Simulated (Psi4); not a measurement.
# BLYP/6-311+G(d,p) run of C2H4F2 (1,1-difluoroethane)

Aim: the energy change on altering one bond length of C2H4F2 (1,1-difluoroethane) at BLYP/6-311+G**, from 2 runs. 

Program for the calculation: Psi4 1.11.

**What was measured.**

NIST CCCBDB quotes, for the gas: dipole moment 2.27 D.

How close the calculation comes is told below.

**1. Starting point**

The species is C2H4F2 (8 atoms), meant as a singlet with charge 0. SMILES: `CC(F)F`. Geometry: relaxed at PBE0-D4/def2-TZVP.

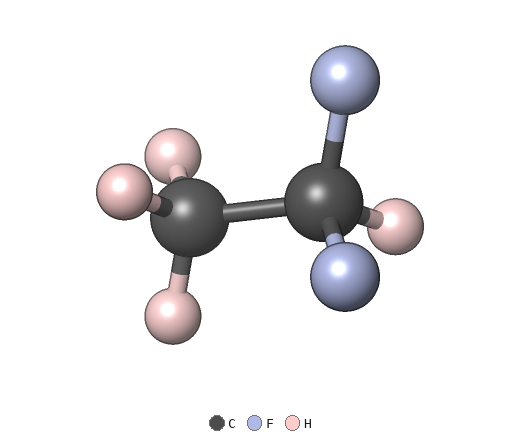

Viewed from a chosen angle; carbon dark grey, fluorine light blue, hydrogen pink.

**2. Energy and gradient at BLYP/6-311+G(d,p)**

File calc.py:

```python
import psi4

psi4.set_memory('1600 MB')
psi4.set_num_threads(1)
psi4.set_output_file('psi4.out', False)

geom = psi4.geometry("""
0 1
C
C 1 1.497153
F 2 1.360582 1 110.30092
F 2 1.36068 3 107.00015 1 119.98769
H 1 1.090884 2 109.42449 3 58.94409
H 1 1.090536 5 109.31004 2 120.3418
H 1 1.090462 6 109.05813 5 -119.46849
H 2 1.095098 3 107.46292 4 115.15348
symmetry c1
no_reorient
no_com
""")

psi4.set_options({
    'basis': '6-311+G**',
    'puream': True,
    'e_convergence': 1e-09,
    'd_convergence': 1e-08,
    'scf_type': 'pk',
    'dft_radial_points': 99,
    'dft_spherical_points': 590,
})

e, wfn = psi4.gradient("blyp", return_wfn=True)
print('gradient / Eh bohr^-1')
print(e.np.round(6))
print(f'energy = {wfn.energy():.10f} Eh')
```

Launch:

```sh
$ python calc.py
```

psi4.out, cut to the lines that bear on the results:

```text
[...]
  Running in c1 symmetry.
[...]
  Nuclear repulsion =  132.710588989143417
[...]
  Multiplicity = 1
[...]
  Nalpha       = 17
  Nbeta        = 17
[...]
    Number of basis functions: 112
[...]
   @RKS iter   1:  -277.95931204553614   -6.06885e-02   8.15275e-03 DIIS/ADIIS
[...]
   @RKS iter  12:  -278.34111397362761   -7.44649e-12   4.82205e-09 DIIS
[...]
    Orbital Energies [Eh]
    ---------------------
    Doubly Occupied:
       1A    -24.286697     2A    -24.286662     3A    -10.064946
       4A     -9.918504     5A     -1.150753     6A     -1.092639
       7A     -0.704814     8A     -0.586886     9A     -0.498442
      10A     -0.492142    11A     -0.450034    12A     -0.385978
      13A     -0.372808    14A     -0.354480    15A     -0.350979
      16A     -0.334604    17A     -0.293180
[...]
  @RKS Final Energy:  -278.34111397362761
   => Energetics <=
    Nuclear Repulsion Energy =            132.7105889891434174
    One-Electron Energy =                -646.9704964849368025
    Two-Electron Energy =                 269.1716588181894849
    DFT Exchange-Correlation Energy =     -33.2528652960236855
    Empirical Dispersion Energy =           0.0000000000000000
    VV10 Nonlocal Energy =                  0.0000000000000000
    Total Energy =                       -278.3411139736276141
[...]
 Multipole Moments:
 ------------------------------------------------------------------------------------
     Multipole            Electronic (a.u.)      Nuclear  (a.u.)        Total (a.u.)
 ------------------------------------------------------------------------------------
 L = 1.  Multiply by 2.5417464519 to convert [e a0] to [Debye]
 Dipole X            :         -1.8926286            2.4446374            0.5520088
 Dipole Y            :         -1.1375306            1.4691271            0.3315964
 Dipole Z            :          4.9302679           -5.5703105           -0.6400426
 Magnitude           :                                                    0.9079231
[...]
  -Total Gradient:
     Atom            X                  Y                   Z
    ------   -----------------  -----------------  -----------------
       1       -0.000610003694    -0.000304518404     0.006623305636
       2       -0.016531548979    -0.009993976746     0.008704530973
       3       -0.001031752337     0.025790933835    -0.010096021026
       4        0.022261263578    -0.012985865754    -0.010084280905
       5        0.003695753659     0.002213679033     0.002272010511
       6       -0.003885158415     0.002045027224     0.002345491355
       7       -0.000008200500    -0.004428448897     0.002358932314
       8       -0.003868608036    -0.002323759091    -0.002130975131
[...]
```

The script printed:

```text
gradient / Eh bohr^-1
[[-6.1000e-04 -3.0500e-04  6.6230e-03]
 [-1.6532e-02 -9.9940e-03  8.7050e-03]
 [-1.0320e-03  2.5791e-02 -1.0096e-02]
 [ 2.2261e-02 -1.2986e-02 -1.0084e-02]
 [ 3.6960e-03  2.2140e-03  2.2720e-03]
 [-3.8850e-03  2.0450e-03  2.3450e-03]
 [-8.0000e-06 -4.4280e-03  2.3590e-03]
 [-3.8690e-03 -2.3240e-03 -2.1310e-03]]
energy = -278.3411139736 Eh
```

Wall time 30 s (1 thread of Intel Xeon Platinum 8488C (Sapphire Rapids), shared host); peak memory 0.64 GiB.

**3. The distorted shape: the energy at BLYP/6-311+G(d,p)**

File calc.dat:

```
memory 1600 MB

molecule {
  0 1
  C      0.480309     0.986682    -0.145536
  C      0.425009    -0.509118    -0.177036
  F      1.402509    -1.034318     0.610264
  F      0.645209    -0.963018    -1.440736
  H      1.458409     1.320982    -0.494236
  H      0.319809     1.341882     0.872964
  H     -0.293991     1.399682    -0.792836
  H     -1.006100    -1.136400     0.329500
  units angstrom
  symmetry c1
}

set basis 6-311+G**
set puream true
set e_convergence 1e-09
set d_convergence 1e-08
set scf_type pk
set dft_radial_points 99
set dft_spherical_points 590

e_tot, wfn = energy('blyp', return_wfn=True)
oeprop(wfn, 'WIBERG_LOWDIN_INDICES', 'LOWDIN_CHARGES', 'DIPOLE', title='BLYP')
```

Launch:

```sh
$ psi4 calc.dat calc.out -n 1
```

calc.out, cut to the lines that bear on the results:

```text
[...]
  Running in c1 symmetry.
[...]
  Nuclear repulsion =  130.551355021501649
[...]
  Multiplicity = 1
[...]
  Nalpha       = 17
  Nbeta        = 17
[...]
    Number of basis functions: 112
[...]
   @RKS iter   1:  -277.86071742171015   -8.28718e-02   8.40055e-03 ADIIS/DIIS
[...]
   @RKS iter  13:  -278.27708262359829   -8.52651e-13   2.81578e-09 DIIS
[...]
    Orbital Energies [Eh]
    ---------------------
    Doubly Occupied:
       1A    -24.303564     2A    -24.303527     3A    -10.101882
       4A     -9.928017     5A     -1.163121     6A     -1.105843
       7A     -0.707177     8A     -0.581154     9A     -0.504241
      10A     -0.467403    11A     -0.459571    12A     -0.393885
      13A     -0.380899    14A     -0.365599    15A     -0.348913
      16A     -0.345636    17A     -0.269500
[...]
  @RKS Final Energy:  -278.27708262359829
   => Energetics <=
    Nuclear Repulsion Energy =            130.5513550215016494
    One-Electron Energy =                -642.4125886755914507
    Two-Electron Energy =                 266.6924097191747478
    DFT Exchange-Correlation Energy =     -33.1082586886832075
    Empirical Dispersion Energy =           0.0000000000000000
    VV10 Nonlocal Energy =                  0.0000000000000000
    Total Energy =                       -278.2770826235982895
[...]
 Multipole Moments:
 ------------------------------------------------------------------------------------
     Multipole            Electronic (a.u.)      Nuclear  (a.u.)        Total (a.u.)
 ------------------------------------------------------------------------------------
 L = 1.  Multiply by 2.5417464519 to convert [e a0] to [Debye]
 Dipole X            :          2.6173219           -2.9014130           -0.2840911
 Dipole Y            :         -4.6832568            5.4532016            0.7699448
 Dipole Z            :         -1.1290992            1.2609561            0.1318569
 Magnitude           :                                                    0.8312094
[...]
```

Run time: 23 s. Hardware: 1 thread of Intel Xeon Platinum 8488C (Sapphire Rapids), shared host; peak memory 0.63 GiB.

**4. Summary of results**

Level: BLYP/6-311+G**.

| quantity | value |
| --- | --- |
| first shape: total energy | -278.34111 Eh |
| first shape: dipole moment | 2.31 D |
| first shape: HOMO energy | -7.98 eV |
| first shape: LUMO energy | -0.25 eV |
| first shape: HOMO–LUMO gap | 7.73 eV |
| first shape: largest force on an atom | 1.425 eV/Å |
| distorted shape: total energy | -278.27708 Eh |
| distorted shape: dipole moment | 2.11 D |
| distorted shape: HOMO energy | -7.33 eV |
| distorted shape: LUMO energy | -1.75 eV |
| distorted shape: HOMO–LUMO gap | 5.58 eV |
| energy change with the C2–H8 bond stretched from 1.095 to 1.643 Å | 1.742 eV |

**Reading.** With the C2–H8 bond stretched from 1.095 to 1.643 Å the energy rises by 1.74 eV (168 kJ/mol). The first shape isn't relaxed at this level, so the change isn't measured from a minimum. The largest force (first shape) is 1.43 eV/Å: the shape isn't a stationary point for this species at this level. Experiment gives 2.27 D for the dipole moment (NIST CCCBDB), so the computed value is 0.04 D (1.7 %) too high.
